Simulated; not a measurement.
# LaB6: what the settings do to the optical spectrum

Aim: to see which settings the spectrum of LaB6 depends on, and what each costs.

Method: DFT, PBE, plane-wave PAW, default files, scalar-relativistic, independent-particle optical response without local fields.

### 1. The starting structure

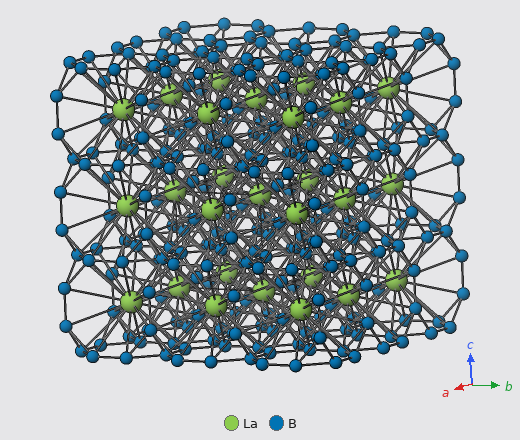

The cell as given, slightly off an axis (lanthanum green, boron blue). 2×2×2 cells are drawn. Some periodic images of atoms are drawn too.

### 2. Spectrum

With the density converged, the vertical transitions are summed over the zone.

The input, input.yaml:

```yaml
crystal:
  lattice:
    - [4.157, 0.0, 0.0]
    - [0.0, 4.157, 0.0]
    - [0.0, 0.0, 4.157]
  atoms:
    - { symbol: La, position: [0.0, 0.0, 0.0] }
    - { symbol: B, position: [0.5, 0.5, 0.8025] }
    - { symbol: B, position: [0.5, 0.5, 0.1975] }
    - { symbol: B, position: [0.5, 0.8025, 0.5] }
    - { symbol: B, position: [0.8025, 0.5, 0.5] }
    - { symbol: B, position: [0.5, 0.1975, 0.5] }
    - { symbol: B, position: [0.1975, 0.5, 0.5] }
kpoints:
  mp_grid: { grid: [6, 6, 6] }
scf:
  occupations: { method: fermi_dirac, width: 0.05 }
hamiltonian:
  xc: pbe
  pseudopotentials: { kind: paw }
output:
  optics:
    e_range: [0, 14]
    de: 0.05
    sigma: 0.15
    drude_damping: 0.1
    nscf_kmesh: { grid: [6, 6, 6] }
    bands: { spectra_wanted_up_to: 14 }
```

Launch:

```
dft run input.yaml --threads 4 --pin off --max-ram 8192MiB --backend cpu --events-out ev --progress --plain --runs-dir out
```

Numbers of over 12 decimals in the logs are rounded to 6 here.

Output:

```text
[...]
Crystal: 7 atoms, lattice volume = 71.836 Å³
Basis set: ecut = 420 eV, 1365 PW (Γ)
Bands: 22, of which v1, the nominal top of the filled ones, is band 15 counted from 1 (14 counted from 0)
[...]
Space group: Pm-3m (ITA 221), of the structure as read, at distance tolerance 4.2e-5 Å
k-points: 20 of 216
[...]
SCF 1 converged in 8 iterations: F = -7189.487123 eV  dr2 = 5.53e-12
[...]
SCF converged after 8 iterations
Free energy (F): -7189.487123 eV
[...]
Fermi energy:    12.110226 eV
[...]
(head of the table of spectra)
# intraband_term = drude
# n_periodic_directions = 3
# eps1_interband_at_0(xx yy zz xy xz yz) = 114.892917 114.892917 114.892917 0.000000 0.000000 0.000000
# eps1_interband_at_0_completed(xx yy zz) = 114.933534 114.933534 114.933534
# k_sum = mesh_cells
# eps2_relative_error = 0.0015
# drude_weight_relative_error = 0.0066
# eps1_interband_at_0_relative_error = 0.0453
# f_sum_interband_n_eff(xx yy zz) = 24.426404 24.426404 24.426404
# f_sum_interband_n_eff_momentum_only(xx yy zz) = 24.997626 24.997626 24.997626
# fermi_ev = 12.075674
# fermi_mp_grid = 6 6 6
# fermi_mp_shift = 0 0 0
# occupation_method = fermi_dirac
# smearing_width_ev = 5e-2
# drude_damping_ev = 1e-1
# drude_plasma_energy_squared_ev2(xx yy zz xy xz yz) = 28.089299 28.089299 28.089299 0.000000 0.000000 0.000000
# drude_plasma_energy_ev(xx yy zz) = 5.299934 5.299934 5.299934
# f_sum_intraband_n_eff(xx yy zz) = 1.463411 1.463411 1.463411
# f_sum_n_eff(xx yy zz) = 25.889815 25.889815 25.889815 of n_electrons = 29.000000
```

The job ended after 50 s (4 threads of Arm Neoverse V1, shared host; peak memory 0.94 GiB).

This step gave:

```
main peak of the optical conductivity above 1 eV, first axis : 6.363 eV
Drude plasma energy, first axis                              : 5.300 eV
bands summed                                                 : 48
spectra valid up to                                          : 18.21 eV
program's estimate of the k-sum error in Im epsilon          : 0.15 %
electrons in the f-sum                                       : 25.89
```

The Im ε, any direction has structure finer than the step of the table below, so its rows give means over 1 eV, whole bins alone (the curve runs from 0.3 to 14 eV). Peaks (eV: height): 3.0: 9.55, 4.5: 10.9, 6.3: 9.36, 10.1: 5.09.

Im ε, any direction against photon energy; means over each step:

```csv
photon energy (eV),"Im ε, any direction"
1,7.05
2,4.37
3,8.03
4,9.33
5,8.86
6,7.02
7,7.53
8,6.01
9,4.49
10,4.62
11,4.18
12,2.77
13,1.93
```

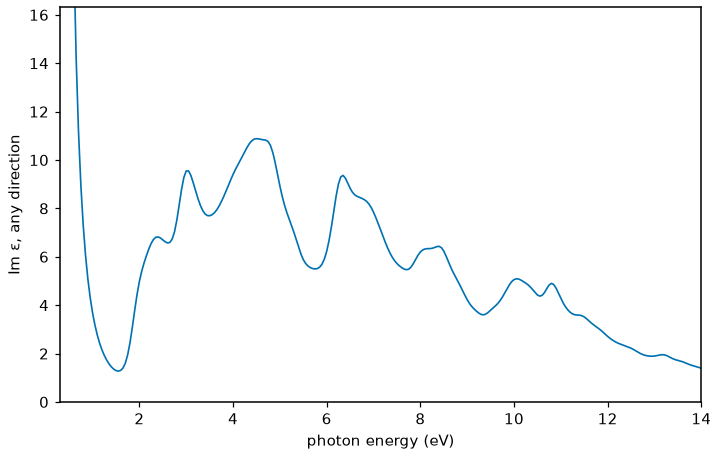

Im ε, any direction against photon energy.

### 3. Functional LDA

Another local or semilocal functional on the same cell shows how much of the result is the choice of functional.

This step: DFT, LDA, plane-wave PAW, default files, scalar-relativistic, independent-particle optical response without local fields.

Changes to input.yaml since step 2:

```diff
@@ -18,3 +18,3 @@
 hamiltonian:
-  xc: pbe
+  xc: lda
   pseudopotentials: { kind: paw }
```

Output:

```text
[...]
Crystal: 7 atoms, lattice volume = 71.836 Å³
Basis set: ecut = 420 eV, 1365 PW (Γ)
Bands: 22, of which v1, the nominal top of the filled ones, is band 15 counted from 1 (14 counted from 0)
[...]
k-points: 20 of 216
[...]
SCF 1 converged in 8 iterations: F = -6978.682197 eV  dr2 = 9.19e-12
[...]
SCF converged after 8 iterations
Free energy (F): -6978.682197 eV
[...]
Fermi energy:    11.829521 eV
[...]
(head of the table of spectra)
# intraband_term = drude
# n_periodic_directions = 3
[...]
# eps1_interband_at_0_completed(xx yy zz) = 111.830648 111.830648 111.830648
# k_sum = mesh_cells
# eps2_relative_error = 0.0015
# drude_weight_relative_error = 0.0063
# eps1_interband_at_0_relative_error = 0.0470
# f_sum_interband_n_eff(xx yy zz) = 24.381764 24.381764 24.381764
# f_sum_interband_n_eff_momentum_only(xx yy zz) = 24.969127 24.969127 24.969127
# fermi_ev = 11.794296
# fermi_mp_grid = 6 6 6
# fermi_mp_shift = 0 0 0
# occupation_method = fermi_dirac
# smearing_width_ev = 5e-2
# drude_damping_ev = 1e-1
[...]
# drude_plasma_energy_ev(xx yy zz) = 5.280270 5.280270 5.280270
# f_sum_intraband_n_eff(xx yy zz) = 1.452572 1.452572 1.452572
# f_sum_n_eff(xx yy zz) = 25.834337 25.834337 25.834337 of n_electrons = 29.000000
```

Wall time 50 s (4 threads); peak memory 0.95 GiB; 3 min of CPU time.

Read-outs, printed or worked out from the files:

```
main peak of the optical conductivity above 1 eV, first axis : 6.340 eV
Drude plasma energy, first axis                              : 5.280 eV
spectra valid up to                                          : 18.17 eV
electrons in the f-sum                                       : 25.83
```

The Im ε has structure finer than the step of the table below, so its rows give means over 1 eV, whole bins alone (the curve runs from 0.3 to 14 eV). Peaks (eV: height): base run 3.0: 9.55, 4.5: 10.9, 6.3: 9.36, 10.1: 5.09; functional LDA 3.0: 9.18, 4.4: 10.9, 6.3: 9.25, 10.2: 5.00.

The runs together. Table of Im ε by photon energy; means over each step:

```csv
photon energy (eV),base run,functional LDA
1,7.05,7.05
2,4.37,4.68
3,8.03,7.98
4,9.33,9.57
5,8.86,8.68
6,7.02,7.07
7,7.53,7.51
8,6.01,6.01
9,4.49,4.33
10,4.62,4.49
11,4.18,4.24
12,2.77,2.80
13,1.93,1.95
```

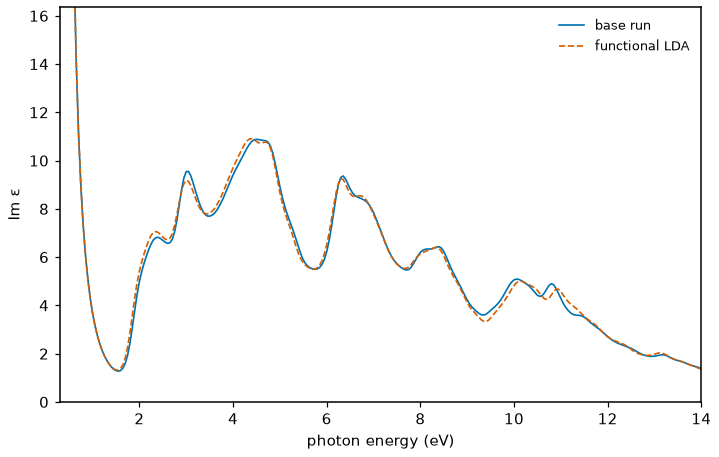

Im ε against photon energy.

The conductivity's main peak above 1 eV goes from 6.36 to 6.34 eV and the Drude plasma energy along the first axis goes from 5.30 to 5.28 eV, at about the same cost.

### 4. Functional r2SCAN

r2SCAN is a meta-GGA; through the kinetic-energy density it tends to open gaps somewhat over a GGA.

This step: DFT, r2SCAN, plane-wave PAW, default files, scalar-relativistic, independent-particle optical response without local fields.

Changes to input.yaml since step 3:

```diff
@@ -18,3 +18,3 @@
 hamiltonian:
-  xc: lda
+  xc: r2scan
   pseudopotentials: { kind: paw }
```

Output:

```text
[...]
Crystal: 7 atoms, lattice volume = 71.836 Å³
Basis set: ecut = 500 eV, 1839 PW (Γ), exchange–correlation on 128×128×128 points (64 copies of the dense FFT grid, shifted against one another)
Bands: 22, of which v1, the nominal top of the filled ones, is band 15 counted from 1 (14 counted from 0)
[...]
k-points: 20 of 216
[...]
SCF 1 converged in 9 iterations: F = -7208.374302 eV  dr2 = 2.19e-12
[...]
SCF converged after 9 iterations
Free energy (F): -7208.374302 eV
[...]
Fermi energy:    12.314244 eV
[...]
(head of the table of spectra)
# intraband_term = drude
# n_periodic_directions = 3
[...]
# eps1_interband_at_0_completed(xx yy zz) = 112.732593 112.732593 112.732593
# k_sum = mesh_cells
# eps2_relative_error = 0.0021
# drude_weight_relative_error = 0.0066
# eps1_interband_at_0_relative_error = 0.0300
# f_sum_interband_n_eff(xx yy zz) = 25.540662 25.540662 25.540662
# f_sum_interband_n_eff_momentum_only(xx yy zz) = 23.699771 23.699771 23.699771
# fermi_ev = 12.274897
# fermi_mp_grid = 6 6 6
# fermi_mp_shift = 0 0 0
# occupation_method = fermi_dirac
# smearing_width_ev = 5e-2
# drude_damping_ev = 1e-1
[...]
# drude_plasma_energy_ev(xx yy zz) = 5.456862 5.456862 5.456862
# f_sum_intraband_n_eff(xx yy zz) = 1.551356 1.551356 1.551356
# f_sum_n_eff(xx yy zz) = 27.092018 27.092018 27.092018 of n_electrons = 29.000000
```

Wall time 79 s (4 threads); peak memory 1.1 GiB; 4.7 min of CPU time.

Numbers from this step:

- main peak of the optical conductivity above 1 eV, first axis: 6.714 eV
- centre of weight of the strongest loss peak in the window: 1.731 eV
- Drude plasma energy, first axis: 5.457 eV
- bands summed: 46
- spectra valid up to: 18.01 eV
- program's estimate of the k-sum error in Im epsilon: 0.21 %
- electrons in the f-sum: 27.09

The Im ε has structure finer than the step of the table below, so its rows give means over 1 eV, whole bins alone (the curve runs from 0.3 to 14 eV). Peaks (eV: height): base run 3.0: 9.55, 4.5: 10.9, 6.3: 9.36, 10.1: 5.09; functional r2SCAN 3.2: 9.76, 5.0: 10.4, 6.7: 8.73, 8.8: 6.35, 10.4: 4.95.

The runs together. Im ε against photon energy; means over each step:

```
photon energy (eV)  base run  functional r2SCAN
                 1      7.05               7.80
                 2      4.37               2.99
                 3      8.03               7.38
                 4      9.33               7.78
                 5      8.86               9.44
                 6      7.02               5.95
                 7      7.53               7.90
                 8      6.01               5.53
                 9      4.49               5.65
                10      4.62               4.18
                11      4.18               4.41
                12      2.77               3.27
                13      1.93               2.33
```

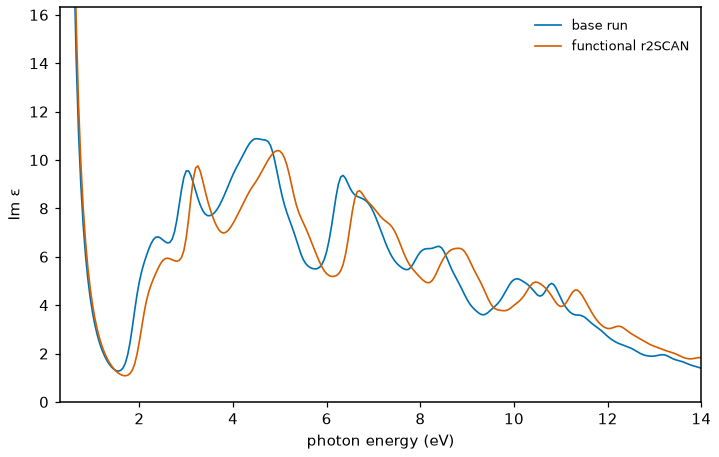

Im ε, plotted against photon energy.

The conductivity's main peak above 1 eV goes from 6.36 to 6.71 eV and the Drude plasma energy along the first axis goes from 5.30 to 5.46 eV, at 1.6 times the base run's time.

### 5. Spin-orbit coupling

Spin-orbit coupling splits p, d and f bands, most on heavy atoms, and doubles the states to solve for.

This step: DFT, PBE, plane-wave PAW, default files, with spin-orbit coupling, independent-particle optical response without local fields.

Changes to input.yaml since step 4:

```diff
@@ -18,4 +18,7 @@
 hamiltonian:
-  xc: r2scan
-  pseudopotentials: { kind: paw }
+  xc: pbe
+  pseudopotentials: { kind: paw_fr }
+magnetization:
+  noncollinear: true
+  spin_orbit: true
 output:
```

Output:

```text
[...]
Crystal: 7 atoms, lattice volume = 71.836 Å³
Basis set: ecut = 420 eV, 1365 PW (Γ)
Bands: 44, of which v1, the nominal top of the filled ones, is band 29 counted from 1 (28 counted from 0)
[...]
k-points: 20 of 216
[...]
SCF 1 converged in 11 iterations: F = -7194.798505 eV  dr2 = 8.69e-13
[...]
SCF converged after 11 iterations
Magnetization: |M| = 0.0000 μB,  M = (+0.0000, +0.0000, +0.0000) μB
[...]
Free energy (F): -7194.798505 eV
[...]
Fermi energy:    12.112916 eV
[...]
(head of the table of spectra)
# intraband_term = drude
# n_periodic_directions = 3
[...]
# eps1_interband_at_0_completed(xx yy zz) = 115.655398 115.655398 115.655398
# k_sum = mesh_cells
# eps2_relative_error = 0.0012
# drude_weight_relative_error = 0.0074
# eps1_interband_at_0_relative_error = 0.0484
# f_sum_interband_n_eff(xx yy zz) = 24.379222 24.379222 24.379222
# f_sum_interband_n_eff_momentum_only(xx yy zz) = 24.949517 24.949517 24.949517
# fermi_ev = 12.079182
# fermi_mp_grid = 6 6 6
# fermi_mp_shift = 0 0 0
# occupation_method = fermi_dirac
# smearing_width_ev = 5e-2
# drude_damping_ev = 1e-1
[...]
# drude_plasma_energy_ev(xx yy zz) = 5.310959 5.310959 5.310959
# f_sum_intraband_n_eff(xx yy zz) = 1.469506 1.469506 1.469506
# f_sum_n_eff(xx yy zz) = 25.848729 25.848729 25.848729 of n_electrons = 29.000000
```

Run time: 9.4 min. Hardware: 4 threads; peak memory 2.1 GiB.

Read-outs, printed or worked out from the files:

* main peak of the optical conductivity above 1 eV, first axis: 6.363 eV
* Drude plasma energy, first axis: 5.311 eV
* bands summed: 95
* spectra valid up to: 18.22 eV
* program's estimate of the k-sum error in Im epsilon: 0.12 %
* electrons in the f-sum: 25.85

The Im ε has structure finer than the step of the table below, so its rows give means over 0.5 eV, whole bins alone (the curve runs from 0.3 to 14 eV). Peaks (eV: height): base run 3.05: 9.55, 4.50: 10.9, 6.35: 9.36, 10.05: 5.09; spin-orbit coupling 3.05: 9.54, 4.55: 10.8, 6.35: 9.25, 10.05: 5.12.

The runs together. The Im ε by photon energy; means over each step:

```csv
photon energy (eV),base run,spin-orbit coupling
1.0,4.24,4.25
1.5,1.49,1.53
2.0,4.65,4.58
2.5,6.71,6.55
3.0,8.77,8.77
3.5,7.91,7.99
4.0,9.36,9.30
4.5,10.8,10.7
5.0,9.01,9.10
5.5,6.09,6.19
6.0,6.64,6.64
6.5,8.87,8.78
7.0,7.72,7.72
7.5,5.83,5.87
8.0,6.06,6.07
8.5,6.03,6.02
9.0,4.31,4.32
9.5,3.84,3.86
10.0,4.88,4.90
10.5,4.60,4.59
11.0,4.30,4.30
11.5,3.45,3.45
12.0,2.73,2.74
12.5,2.20,2.20
13.0,1.92,1.92
13.5,1.72,1.73
```

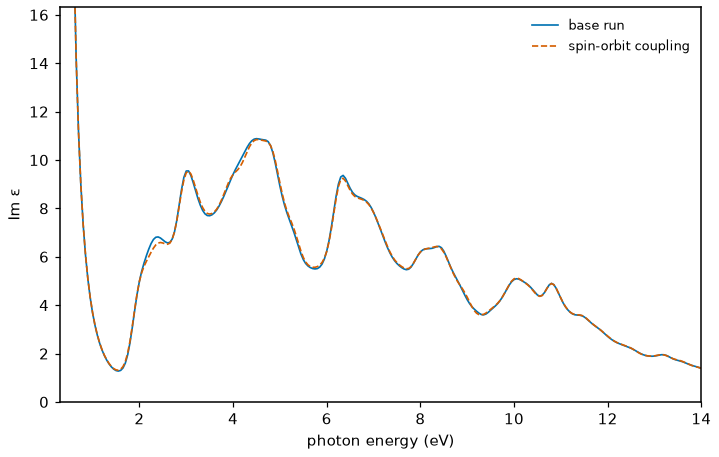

Im ε against photon energy.

The conductivity's main peak above 1 eV stays at 6.36 eV and the Drude plasma energy along the first axis goes from 5.30 to 5.31 eV, at 11 times the base run's time.

### 6. Runs side by side

Times are for 4 threads of Arm Neoverse V1, shared host. Results by setting:

```csv
no.,run,"Drude plasma energy, first axis (eV)","main peak of the optical conductivity above 1 eV, first axis (eV)",time,memory (GiB)
1,spectrum,5.300,6.363,50 s,0.94
2,functional LDA,5.280,6.340,50 s,0.95
3,functional r2SCAN,5.457,6.714,79 s,1.1
4,spin-orbit coupling,5.311,6.363,9.4 min,2.1
```

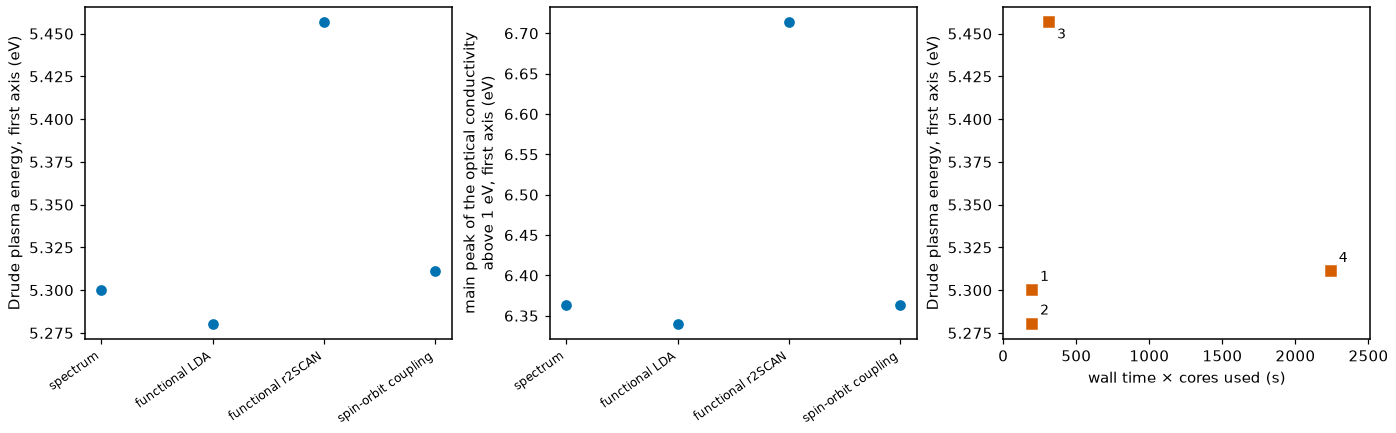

The series as plots; the last panel sets the first result against cost, with the runs numbered as in the table.

### 7. Results

* main peak of the optical conductivity above 1 eV, first axis: 6.36 eV
* Drude plasma energy, first axis: 5.30 eV

In words: The Drude plasma energy along the first axis moves most in “functional r2SCAN” (+3 %). It changes by under 1 % in “functional LDA” and “spin-orbit coupling”. Along x the bare Drude plasma energy is 5.3 eV; Re ε first rises through zero at 1.60 eV, far lower, because interband transitions screen the carriers. Across the runs of step 6 the Drude plasma energy, first axis runs from 5.28 eV (functional LDA) to 5.46 eV (functional r2SCAN), while the wall time spans a factor of 11. In the base run ε includes the program's bounded estimate of what the bands above those summed add. The carriers' damping of 0.1 eV is typed, not computed; at 0.8 eV the carriers give 74 % of Im ε along the first axis; the rest comes from the sum over bands, which at low energy also holds close bands and the noise of the mesh. Spin-orbit coupling is left out of the base run although heavy atoms are present. The Fermi-Dirac width of 0.05 eV acts as an electron temperature of 580 K in the carriers' term.

[Logs are printed without paths, hosts, clocks, repeated set-up lines and the standing remarks that a program may print on its own settings, such as how far it seeks lower states.]

[Hosts, paths, dates, database ids (printed as entryN), source tags and the programs' standing remarks are cut or masked in the printed files.]
